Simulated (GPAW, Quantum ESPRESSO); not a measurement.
## ZrCl (P-3m1): the Cl K absorption edge

Do two independent programs agree on the Cl K edge of ZrCl (P-3m1)? The same cell and functional are run with XSpectra and with GPAW.

Calculated with Quantum ESPRESSO 7.5; core-hole supercells, plane-wave PAW LDA (first program; GPAW 26.7.0 follows as the second).

**1. The structure**

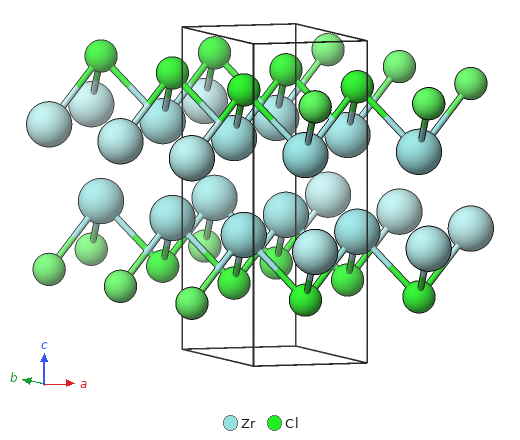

Start, viewed from a free direction; zirconium light teal, chlorine green. 2×3×1 cells are drawn. Some periodic images of atoms are drawn too.

**2. Ground state of the crystal (Quantum ESPRESSO)**

The ground state comes first: it tells whether the system has a gap, which decides how the excited electron is treated.

scf.in reads:

```
&control
   calculation='scf', prefix='x', pseudo_dir='../pp', outdir='tmp', tprnfor=.true.
/
&system
   ibrav=0, nat=4, ntyp=3, nbnd=23
   ecutwfc=51, ecutrho=300
   occupations='smearing', smearing='mv', degauss=0.015
/
&electrons
   conv_thr=4.0e-08, electron_maxstep=120
   mixing_beta=0.5
/
ATOMIC_SPECIES
Zr 1.0 Zr.lda-spn-kjpaw.UPF
Cl3 1.0 Cl.lda-nl-kjpaw.UPF
Cl 1.0 Cl.lda-nl-kjpaw.UPF
CELL_PARAMETERS angstrom
  3.34721105 0.00000000 0.00000000
  -1.67360552 2.89876980 0.00000000
  0.00000000 0.00000000 9.56814730
ATOMIC_POSITIONS crystal
Zr   0.33333333 0.66666667 0.36887481
Zr   0.66666667 0.33333333 0.63112519
Cl3  0.33333333 0.66666667 0.81905170
Cl   0.66666667 0.33333333 0.18094830
K_POINTS automatic
9 9 3 0 0 0
```

Zr.lda-spn-kjpaw.ld1.in reads:

```
&input
   title='Zr', zed=40., rel=1, iswitch=3, dft='PZ',
   config='[Kr] 5s2 5p0 4d2'
/
&inputp
   file_pseudopw='Zr.lda-spn-kjpaw.UPF', author='',
   lpaw=.true.,
   pseudotype=3,
   lloc=-1,
   rcloc=1.5,
   which_augfun='PSQ',
   rmatch_augfun_nc=.true.,
   nlcc=.true.,
   new_core_ps=.true.,
   rcore=1.2,
   tm=.true.,
   lgipaw_reconstruction=.true., use_paw_as_gipaw=.true.
/
6
4S  1  0  2.00  0.00  1.20  1.30  0.0
5S  2  0  2.00  0.00  1.20  1.30  0.0
4P  2  1  6.00  0.00  1.20  1.50  0.0
5P  3  1  0.00  0.00  1.20  1.50  0.0
4D  3  2  2.00  0.00  1.20  1.60  0.0
4D  3  2  0.00  0.50  1.20  1.60  0.0
```

Cl.lda-nl-kjpaw.ld1.in reads:

```
&input
   title='Cl', zed=17., rel=1, iswitch=3, dft='PZ',
   config='[Ne] 3s2 3p5 3d-1'
/
&inputp
   file_pseudopw='Cl.lda-nl-kjpaw.UPF', author='',
   lpaw=.true.,
   pseudotype=3,
   lloc=2,
   which_augfun='PSQ',
   rmatch_augfun_nc=.true.,
   nlcc=.true.,
   new_core_ps=.true.,
   rcore=1.3,
   tm=.true.,
   lgipaw_reconstruction=.true., use_paw_as_gipaw=.true.
/
5
3S  1  0  2.00  0.00  1.20  1.30  0.0
3S  1  0  0.00  6.20  1.20  1.30  0.0
3P  2  1  5.00  0.00  1.30  1.60  0.0
3P  2  1  0.00  3.20  1.30  1.60  0.0
3D  3  2  0.00  1.50  1.10  1.10  0.0
```

Started as:

```bash
OMP_NUM_THREADS=1 mpirun --oversubscribe --bind-to none -np 4 pw.x -nk 4 -in scf.in > scf.out
```

The program printed:

```text
     [... banner and references ...]
using ibrav=0 with symmetry is DISCOURAGED, use correct ibrav instead

     G-vector sticks info
     --------------------

     Using Slab Decomposition

     bravais-lattice index     =            0
     lattice parameter (alat)  =       6.3253  a.u.
     unit-cell volume          =     626.5003 (a.u.)^3
     number of atoms/cell      =            4
     number of atomic types    =            3
     number of electrons       =        38.00
     number of Kohn-Sham states=           23
     kinetic-energy cutoff     =      51.0000  Ry
     charge density cutoff     =     300.0000  Ry
     scf convergence threshold =      4.0E-08
     mixing beta               =       0.5000
     number of iterations used =            8  plain     mixing
     Exchange-correlation= SLA  PZ   NOGX NOGC
                           (   1   1   0   0   0   0   0)

     celldm(1)=   6.325312  celldm(2)=   0.000000  celldm(3)=   0.000000
     celldm(4)=   0.000000  celldm(5)=   0.000000  celldm(6)=   0.000000

     crystal axes: (cart. coord. in units of alat)
               a(1) = (   1.000000   0.000000   0.000000 )
               a(2) = (  -0.500000   0.866025   0.000000 )
               a(3) = (   0.000000   0.000000   2.858543 )

     reciprocal axes: (cart. coord. in units 2 pi/alat)
               b(1) = (  1.000000  0.577350 -0.000000 )
               b(2) = (  0.000000  1.154701  0.000000 )
               b(3) = (  0.000000 -0.000000  0.349829 )

     PseudoPot. #1 for Zr:     Pseudo is Projector augmented-wave + core cor, Zval = 12.0

     PseudoPot. #2 for Cl:     Pseudo is Projector augmented-wave + core cor, Zval =  7.0

     PseudoPot. #3 for Cl:     Pseudo is Projector augmented-wave + core cor, Zval =  7.0

     atomic species   valence    mass     pseudopotential
     Zr               12.00     1.00000     Zr( 1.00)
     Cl3               7.00     1.00000     Cl( 1.00)
     Cl                7.00     1.00000     Cl( 1.00)

      6 Sym. Ops. (no inversion) found

   Cartesian axes

     site n.     atom                  positions (alat units)
         1        Zr     tau(   1) = (  -0.0000000   0.5773503   1.0544446  )
         2        Zr     tau(   2) = (   0.5000000   0.2886751   1.8040986  )
         3        Cl3    tau(   3) = (  -0.0000000   0.5773503   2.3412946  )
         4        Cl     tau(   4) = (   0.5000000   0.2886751   0.5172485  )

     number of k points=    31  Marzari-Vanderbilt smearing, width (Ry)=  0.0150
                       cart. coord. in units 2pi/alat
        k(    1) = (   0.0000000   0.0000000   0.0000000), wk =   0.0082305
        k(    2) = (   0.0000000   0.0000000   0.1166095), wk =   0.0164609
        k(    3) = (   0.0000000   0.1283001   0.0000000), wk =   0.0493827
        k(    4) = (   0.0000000   0.1283001   0.1166095), wk =   0.0493827
        k(    5) = (   0.0000000   0.2566001   0.0000000), wk =   0.0493827
[...]
k(   29) = (  -0.1111111  -0.3207501   0.1166095), wk =   0.0987654
        k(   30) = (  -0.1111111  -0.4490502   0.1166095), wk =   0.0987654
        k(   31) = (  -0.2222222  -0.5132002   0.1166095), wk =   0.0987654

     Dense  grid:    54933 G-vectors     FFT dimensions: (  36,  36, 100)

     Smooth grid:    30773 G-vectors     FFT dimensions: (  30,  30,  90)

     Initial potential from superposition of free atoms

     starting charge      37.9964, renormalised to      38.0000
     Starting wfcs are   34 randomized atomic wfcs
     Checking if some PAW data can be deallocated...

     per-process dynamical memory:    55.3 Mb

     Self-consistent Calculation

     iteration #  1     ecut=    51.00 Ry     beta= 0.50
     Davidson diagonalization with overlap
     ethr =  1.00E-02,  avg # of iterations =  2.0

     Threshold (ethr) on eigenvalues was too large:
     Diagonalizing with lowered threshold

[...]
total energy              =    -752.21104020 Ry
[...]
total energy              =    -752.21106034 Ry
[...]
total energy              =    -752.21112807 Ry
[...]
iteration #  9     ecut=    51.00 Ry     beta= 0.50
     Davidson diagonalization with overlap
     ethr =  7.17E-08,  avg # of iterations =  2.4

     total energy              =    -752.21113192 Ry
     estimated scf accuracy    <       0.00000067 Ry

     iteration # 10     ecut=    51.00 Ry     beta= 0.50
     Davidson diagonalization with overlap
     ethr =  1.75E-09,  avg # of iterations =  4.7

     total energy              =    -752.21113229 Ry
     estimated scf accuracy    <       0.00000028 Ry

     iteration # 11     ecut=    51.00 Ry     beta= 0.50
     Davidson diagonalization with overlap
     ethr =  7.50E-10,  avg # of iterations =  2.0

     End of self-consistent calculation

          k = 0.0000 0.0000 0.0000 (  3827 PWs)   bands (ev):

   -39.6090 -39.5317 -17.9823 -17.5165 -17.4231 -17.4231 -17.3422 -17.3422
    -7.6426  -7.5147   2.8381   3.6951   5.7049   5.7049   5.7246   5.7246
     6.8642   8.0529  10.0132  10.1574  10.1574  10.4403  10.4403

          k = 0.0000 0.0000 0.1166 (  3845 PWs)   bands (ev):

   -39.6090 -39.5318 -17.9823 -17.5166 -17.4232 -17.4232 -17.3422 -17.3422
    -7.6202  -7.5380   3.0016   3.4647   5.6839   5.6839   5.7464   5.7464
     7.1274   7.8392  10.0428  10.1607  10.1607  10.4292  10.4292

          k = 0.0000 0.1283 0.0000 (  3837 PWs)   bands (ev):

   -39.6003 -39.5272 -17.9595 -17.5700 -17.4413 -17.4333 -17.4045 -17.3527
[...]
7.1007   8.1602   9.7641   9.8260  10.2499  10.5191  10.7006

          k = 0.0000 0.1283 0.1166 (  3863 PWs)   bands (ev):

[...]
7.2672   7.9797   9.7543   9.8380  10.2523  10.6100  10.6877

          k = 0.0000 0.2566 0.0000 (  3859 PWs)   bands (ev):

[...]
7.3537   8.3356   9.2003   9.3768  10.5770  10.9233  11.3892

[...]
k = 0.2222 0.5132 0.1166 (  3869 PWs)   bands (ev):

[...]
k = 0.3333 0.5774 0.0000 (  3861 PWs)   bands (ev):

[...]
k = 0.3333 0.5774 0.1166 (  3864 PWs)   bands (ev):

[...]
k = 0.0000-0.1283 0.1166 (  3863 PWs)   bands (ev):

[...]
k = 0.0000-0.2566 0.1166 (  3836 PWs)   bands (ev):

[...]
k = 0.0000-0.3849 0.1166 (  3850 PWs)   bands (ev):

[...]
k = 0.0000-0.5132 0.1166 (  3859 PWs)   bands (ev):

[...]
k =-0.1111-0.3208 0.1166 (  3841 PWs)   bands (ev):

[...]
7.5331   8.4155   8.9442   9.3459  10.5351  11.5114  11.6643

          k =-0.1111-0.4491 0.1166 (  3852 PWs)   bands (ev):

[...]
-7.0287  -6.9862   3.0104   3.0969   4.0133   4.2409   4.8469   4.8684
     7.8572   8.1147   8.5571   9.8963  10.7801  12.0104  12.3530

          k =-0.2222-0.5132 0.1166 (  3869 PWs)   bands (ev):

   -39.5183 -39.5007 -17.9228 -17.8886 -17.7274 -17.6107 -17.5503 -17.4887
    -6.9180  -6.8942   3.0750   3.1291   4.0341   4.1787   4.2920   4.3181
     8.0705   8.4913   8.5987  10.1085  10.5121  12.3148  12.4383

     the Fermi energy is     9.3846 ev

!    total energy              =    -752.21113232 Ry
     total all-electron energy =    -16220.742417 Ry
     estimated scf accuracy    <       0.00000001 Ry
     smearing contrib. (-TS)   =      -0.00123444 Ry
     internal energy E=F+TS    =    -752.20989787 Ry

     The total energy is F=E-TS. E is the sum of the following terms:
     one-electron contribution =    -104.04688025 Ry
     hartree contribution      =      68.51795164 Ry
     xc contribution           =     -49.39268646 Ry
     ewald contribution        =    -169.36690648 Ry
     one-center paw contrib.   =    -497.92137633 Ry

     convergence has been achieved in  11 iterations

     Forces acting on atoms (cartesian axes, Ry/au):

     atom    1 type  1   force =     0.00000000    0.00000000   -0.00693924
     atom    2 type  1   force =     0.00000000    0.00000000    0.00691711
     atom    3 type  2   force =     0.00000000    0.00000000   -0.01735995
     atom    4 type  3   force =     0.00000000    0.00000000    0.01738209

     Total force =     0.026448     Total SCF correction =     0.000453

     XML data file, charge density, pseudopotentials, collected wavefunctions

=------------------------------------------------------------------------------=
   JOB DONE.
=------------------------------------------------------------------------------=
```

Run time: 15 s. Hardware: 4 MPI ranks of Arm Neoverse V2, shared host; peak memory 0.14 GiB.

Absorbing atoms carry a label of their own (element plus a letter or digit), as the spectrum program needs them as separate species.

The mesh shows no gap, so the system is treated as a metal and the core electron is put at the Fermi level (neutral cell).

**3. Spectrum without a core hole, Cl atom 3 (Quantum ESPRESSO)**

Without a hole the spectrum is the empty density of states of the right symmetry on the absorber, weighted by matrix elements. It needs only the small cell and serves as the baseline.

The absorber has 3 Zr at 2.64 Å (pyramidal, site symmetry 3m).

xspectra.in reads:

```
&input_xspectra
   calculation='xanes_dipole', edge='K'
   prefix='x', outdir='tmp', xiabs=2, xe0=9.3846
   xonly_plot=.false., x_save_file='xanes.sav'
   xniter=3000, xcheck_conv=20, xerror=0.005
   xcoordcrys=.false., xepsilon(1)=1, xepsilon(2)=0, xepsilon(3)=0
/
&plot
   xnepoint=413, xemin=-10, xemax=45, terminator=.true., cut_occ_states=.true.
   xgamma=0.4
/
&pseudos
   filecore='../Cl.wfc'
/
&cut_occ
   cut_desmooth=0.1, cut_stepl=0.05, cut_stepu=0.05, cut_ierror=1e-5
/
10 10 3 0 0 0
```

Started as:

```bash
OMP_NUM_THREADS=1 mpirun --oversubscribe --bind-to none -np 4 xspectra.x -nk 4 -in xspectra.in > xspectra.out
```

The program printed:

```text
     [... banner and references ...]
Reading input_file

     calculation: xanes_dipole

     xepsilon  [cartesian coordinates]:   1.000000   0.000000   0.000000

     xonly_plot: FALSE
        => complete calculation: Lanczos + spectrum plot

     filecore (core-wavefunction file): ../Cl.wfc

     main plot parameters:
        cut_occ_states: TRUE
        gamma_mode:  constant
        -> using xgamma [eV]:  0.40
        xemin [eV]: -10.00
        xemax [eV]:  45.00
        xnepoint:  413
        xe0 [eV]:   9.384600 (energy zero read in input file)

[...]
Results of STEP 1 successfully written in x_save_file
     x_save_file name:
     ->  xanes.sav
     x_save_file version:  2

     ... End STEP 1 ...

     ... Begin STEP 2 ...

     The spectrum is calculated using the following parameters:
        xe0 [eV]:    9.3846
        the occupied states are elimintate from the spectrum
        xemin [eV]: -10.00
        xemax [eV]:  45.00
        xnepoint:  413
        constant broadening parameter [eV]:    0.400
        Core level energy [eV]:  -2822.
         (from electron binding energy of neutral atoms in X-ray data booklet)

     Cross-section successfully written in xanes.dat

     ... End STEP 2 ...

                                END JOB XSpectra
```

Elapsed: 2.4 min, on 4 MPI ranks; peak memory 0.1 GiB.

The Cl K spectrum, Cl atom 3, no core hole (energy from the energy zero of the input (xe0, at the border of filled and empty states); intensity scaled to a mean of 1 over the first 20 eV; the points at xe0, where the cut of filled states can leave a spike, are interpolated; polarised curves are means over the symmetry-equivalent atoms):

| E (eV) | isotropic | ε ⊥ c | ε ∥ c |
| --- | --- | --- | --- |
| -2.0 | 0.05 | 0.05 | 0.05 |
| -0.5 | 0.12 | 0.14 | 0.10 |
| 1.0 | 0.70 | 0.86 | 0.39 |
| 2.5 | 1.00 | 0.91 | 1.19 |
| 4.0 | 1.31 | 1.19 | 1.55 |
| 5.5 | 0.79 | 0.72 | 0.94 |
| 7.0 | 1.24 | 0.79 | 2.15 |
| 8.5 | 1.52 | 1.53 | 1.49 |
| 10.0 | 1.45 | 1.77 | 0.82 |
| 11.5 | 0.98 | 1.18 | 0.59 |
| 13.0 | 0.88 | 0.92 | 0.79 |
| 14.5 | 0.76 | 0.70 | 0.88 |
| 16.0 | 0.82 | 0.75 | 0.95 |
| 17.5 | 0.90 | 0.77 | 1.14 |
| 19.0 | 1.09 | 0.98 | 1.31 |
| 20.5 | 1.15 | 1.27 | 0.91 |
| 22.0 | 0.96 | 1.04 | 0.82 |
| 23.5 | 1.08 | 1.08 | 1.08 |
| 25.0 | 0.96 | 0.92 | 1.05 |
| 26.5 | 1.22 | 1.27 | 1.12 |
| 28.0 | 1.07 | 0.98 | 1.24 |
| 29.5 | 1.00 | 0.91 | 1.18 |
| 31.0 | 1.09 | 0.95 | 1.37 |

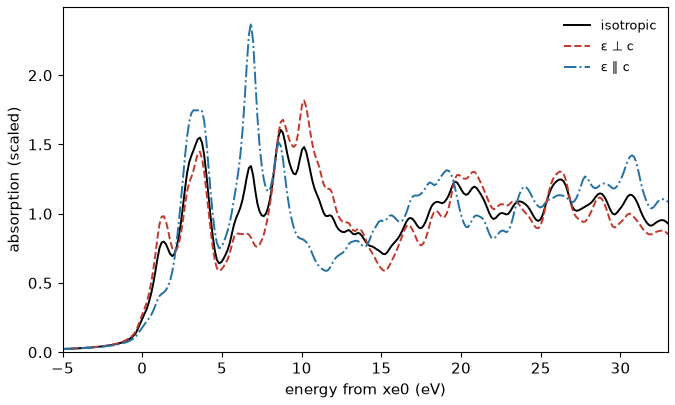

The Cl K edge, Cl atom 3, no core hole: main maxima at 3.6, 8.7 and 10.2 eV.

Main maxima below 24 eV (height): 1.3 eV (0.80), 3.6 eV (1.55), 6.8 eV (1.34), 8.7 eV (1.60), 10.2 eV (1.48), 19.6 eV (1.23) and 20.8 eV (1.20). A K edge sees empty p states; the first features are Cl p mixed into the empty d states of the Zr neighbours, and the broad ones above probably into the cations' higher empty bands.

**4. Another broadening**

The final state's lifetime shortens with energy, so measured features broaden above the edge; the saved Lanczos coefficients are redrawn with a width that grows.

xspectra_plot.in reads:

```
&input_xspectra
   calculation='xanes_dipole', edge='K'
   prefix='x', outdir='tmp', xiabs=2, xe0=9.3846
   xonly_plot=.true., x_save_file='xanes.sav'
   xniter=3000, xcheck_conv=20, xerror=0.005
   xcoordcrys=.false., xepsilon(1)=1, xepsilon(2)=0, xepsilon(3)=0
/
&plot
   xnepoint=413, xemin=-10, xemax=45, terminator=.true., cut_occ_states=.true.
   gamma_mode='variable', gamma_energy(1)=4, gamma_energy(2)=25, gamma_value(1)=0.32, gamma_value(2)=2.5
/
&pseudos
   filecore='../Cl.wfc'
/
&cut_occ
   cut_desmooth=0.1, cut_stepl=0.05, cut_stepu=0.05, cut_ierror=1e-5
/
10 10 3 0 0 0
```

Started as:

```bash
OMP_NUM_THREADS=1 xspectra.x -in xspectra_plot.in > xspectra_plot.out
```

The program printed:

```text
     [... banner and references ...]
Reading input_file
     -------------------------------------------------------------------------

     calculation: xanes_dipole

     xonly_plot: TRUE
        => only the spectrum plot

     main plot parameters:
        cut_occ_states: TRUE
        gamma_mode:  variable
        -> first, constant up to point ( 4.00, 0.32) [eV]
        -> then, linear up to point (25.00, 2.50) [eV]
        -> finally, constant up to xemax
        xemin [eV]: -10.00
        xemax [eV]:  45.00
        xnepoint:  413
[...]
xemin [eV]: -10.00
        xemax [eV]:  45.00
        xnepoint:  413
        energy-dependent broadening parameter:
         -> first, constant up to point ( 4.00, 0.32) [eV]
         -> then, linear up to point (25.00, 2.50) [eV]
         -> finally, constant up to xemax
        Core level energy [eV]:  -2822.
         (from electron binding energy of neutral atoms in X-ray data booklet)

     Cross-section successfully written in xanes.dat

     -------------------------------------------------------------------------
                                END JOB XSpectra
     -------------------------------------------------------------------------
[key lines of the parts left out:]
Fermi level [eV]:   9.7229
```

The job ended after 7.7 s (1 MPI rank; peak memory 0.05 GiB).

With a Lorentzian half width 0.32 eV up to 4 eV, rising linearly to 2.5 eV at 25 eV, the maxima are 1.2 eV (0.85), 3.6 eV (1.67), 6.7 eV (1.22), 8.8 eV (1.36) and 20.2 eV (1.05).

**5. Supercell without a hole, the energy reference (Quantum ESPRESSO)**

The photon energy needs a difference of total energies, so the cell and mesh of the coming hole run are first run without a hole.

scf.in reads:

```
&control
   calculation='scf', prefix='x', pseudo_dir='../pp', outdir='tmp', tprnfor=.true.
/
&system
   ibrav=0, nat=12, ntyp=2, nbnd=70
   ecutwfc=51, ecutrho=300
   occupations='smearing', smearing='mv', degauss=0.015
/
&electrons
   conv_thr=1.2e-07, electron_maxstep=120
   mixing_beta=0.5
/
ATOMIC_SPECIES
Zr 1.0 Zr.lda-spn-kjpaw.UPF
Cl 1.0 Cl.lda-nl-kjpaw.UPF
CELL_PARAMETERS angstrom
  5.02081657 2.89876980 0.00000000
  0.00000000 -5.79753960 0.00000000
  0.00000000 0.00000000 -9.56814730
ATOMIC_POSITIONS crystal
Zr   0.00000000 0.66666667 0.63112519
Zr   0.33333333 0.33333333 0.63112519
Zr   0.66666667 0.00000000 0.63112519
Zr   0.33333333 0.00000000 0.36887481
Zr   0.66666667 0.66666667 0.36887481
Zr   0.00000000 0.33333333 0.36887481
Cl   0.00000000 0.66666667 0.18094830
Cl   0.33333333 0.33333333 0.18094830
Cl   0.66666667 0.00000000 0.18094830
Cl   0.33333333 0.00000000 0.81905170
Cl   0.66666667 0.66666667 0.81905170
Cl   0.00000000 0.33333333 0.81905170
K_POINTS automatic
5 5 3 0 0 0
```

Started as:

```bash
OMP_NUM_THREADS=1 mpirun --oversubscribe --bind-to none -np 4 pw.x -nk 4 -in scf.in > scf.out
```

The program printed:

```text
     [... banner and references ...]
[banner, memory and clock lines left out]
Found identity + (  0.3333 -0.3333  0.0000) symmetry
     This is a supercell, fractional translations are disabled
     using ibrav=0 with symmetry is DISCOURAGED, use correct ibrav instead

     G-vector sticks info

     bravais-lattice index     =            0
     lattice parameter (alat)  =      10.9558  a.u.
     unit-cell volume          =    1879.5009 (a.u.)^3
[...]
atom    1 type  1   force =     0.00000000    0.00000216   -0.00687234
     atom    2 type  1   force =     0.00000187   -0.00000108   -0.00687234
     atom    3 type  1   force =    -0.00000187   -0.00000108   -0.00687234
[...]
atom   11 type  2   force =    -0.00000062    0.00000036    0.01765596
     atom   12 type  2   force =    -0.00000000   -0.00000071    0.01765596

     Total force =     0.046409     Total SCF correction =     0.000367

     XML data file, charge density, pseudopotentials, collected wavefunctions
[key lines of the parts left out:]
!    total energy              =   -2256.63301245 Ry
the Fermi energy is     9.4096 ev
convergence has been achieved in  10 iterations
```

Run time: 66 s. Hardware: 4 MPI ranks; peak memory 0.35 GiB; 4.4 min of CPU time.

Reference energy: -662083.325 eV with the cores included.

[end of part 1 of 4]

[Banner, clock and machine lines of the logs are left out without a mark of their own.]

[Logs are printed without paths, hosts, clocks, repeated set-up lines and the standing remarks that a program may print on its own settings, such as how far it seeks lower states.]

[Hosts, paths, dates, database ids (printed as entryN), source tags and the programs' standing remarks are cut or masked in the printed files.]

[Lists of maxima count a maximum above −3 eV only where it reaches 4 % of the highest in the window and stands out from its surroundings by 2 % of it (1.5 % where it reaches 55 %); shoulders and weaker maxima are passed over, and of the rest the first, up to two pre-edge ones and the few strongest are named.]
